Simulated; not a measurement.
# Relaxation around As on the S site in Ga₂S₃

As on the S site in Ga₂S₃, a crystal with space group Cc: charge state −1, in a supercell of 40 atoms. The atoms were relaxed with PBEsol.

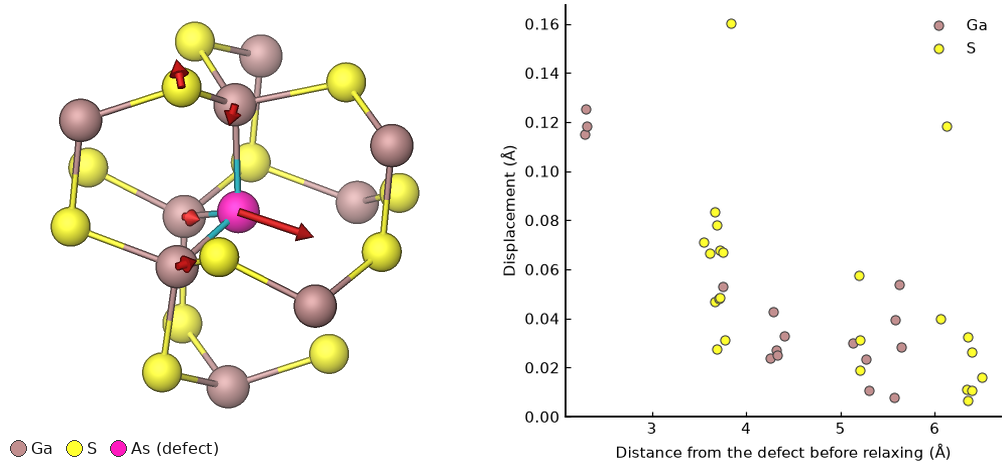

Left: the surroundings of the defect before relaxing, with arrows 4 times as long as the displacements. Right: how far each other atom moves.

The nearest neighbours of the As atom are three Ga. Their distance from it grows from 2.30 to 2.39 Å on average. As itself leaves the site's centre by 0.46 Å. The largest displacement of another atom is 0.16 Å; beyond 4.7 Å, half the shortest distance between a defect and its periodic image, no atom moves by more than 0.12 Å.

Run time: 98 s on 2 threads of Arm Neoverse V2, shared host (relaxation of atoms, PBEsol, Ga16AsS23, 40 atoms, charge -1, k-mesh 1×1×1, cutoff 420 eV).
